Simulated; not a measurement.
# Single-point calculation of C2H3F2 (charge +1)

C2H3F2, charge +1, computed with RKS r2SCAN-D4/def2-TZVPP.

The geometry comes from this level: PBE0-D4/def2-TZVP.

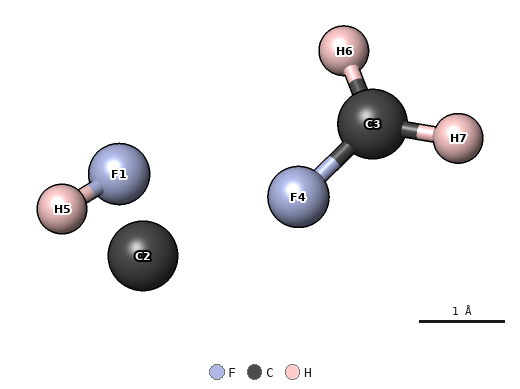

**Figure 1.** The input geometry (ball-and-stick view, seen at a tilt; atoms are numbered from 1 in the order of the input).

## Input
```yaml
crystal:
  periodic: [false, false, false]
  atoms:
    - {symbol: F, position_ang: [-0.776093, 2.306393, -1.092558]}
    - {symbol: C, position_ang: [-1.354413, 0.698297, -1.096281]}
    - {symbol: C, position_ang: [0.905510, -1.529136, 0.991960]}
    - {symbol: F, position_ang: [-0.075432, -1.272977, 0.241964]}
    - {symbol: H, position_ang: [-1.357205, 2.828821, -1.618185]}
    - {symbol: H, position_ang: [1.844399, -1.777099, 0.503786]}
    - {symbol: H, position_ang: [0.744441, -1.427051, 2.061987]}
basis:
  gaussian: {orbitals: def2-TZVPP}
total_charge: 1
hamiltonian: {xc: r2scan, dispersion: d4}
```

Hardware: 2 threads of Arm Neoverse V1, 23 GiB of memory available, shared host.

Launched with:
```bash
dft run in.yaml --threads 2 --pin off --events-out ev --progress --plain --max-ram 4352MiB
```

## Output
```
Functional definition: r2SCAN
  name "r2SCAN"
  cite "Furness, Kaplan, Ning, Perdew & Sun, J. Phys. Chem. Lett. 11, 8208 (2020) doi:10.1021/acs.jpclett.0c02405"
  cite "Furness, Kaplan, Ning, Perdew & Sun, J. Phys. Chem. Lett. 11, 9248 (2020) doi:10.1021/acs.jpclett.0c03077"
  parent r2scan
  parameter k0 = 0.174
  parameter k1 = 0.065
  parameter a1 = 4.9479
  exchange = r2scan_x(k0 = k0, k1 = k1, a1 = a1)
  correlation = r2scan_c
849 factors; their error is unknown
mean field evaluation 1: about -7502.0981 eV, gradient 1.0e2 eV
mean field evaluation 2: about -6999.9032 eV, gradient 3.2e2 eV
mean field evaluation 4: about -7529.5083 eV, gradient 5.3e1 eV
mean field evaluation 8: about -7536.8154 eV, gradient 1.3e1 eV
mean field evaluation 16: about -7537.7332 eV, gradient 1.9e-2 eV
mean field evaluation 32: about -7537.6270 eV, gradient 2.2e0 eV
mean field -7537.71452440 eV, -277.0058995253 hartree, gradient 2.6e-5 eV, S^2 0.000000; 4 other end points of the search recorded, 0 dependent functions left out
reference -7537.71453510 eV, -277.0058999184 hartree; 16, 16 occupied and 150, 150 virtual orbitals, 849 factors
Total energy: -7537.72705269 eV, -277.0063599315 hartree
```

## Results in brief

```tsv
quantity	value
outcome	converged
total energy	−7537.7271 eV
mean-field energy	−7537.7145 eV
dispersion energy	−0.0125 eV
SCF solution under orbital rotations	stable
wall time	9 s (CPU time 17 s)
peak memory	0.25 GiB
```
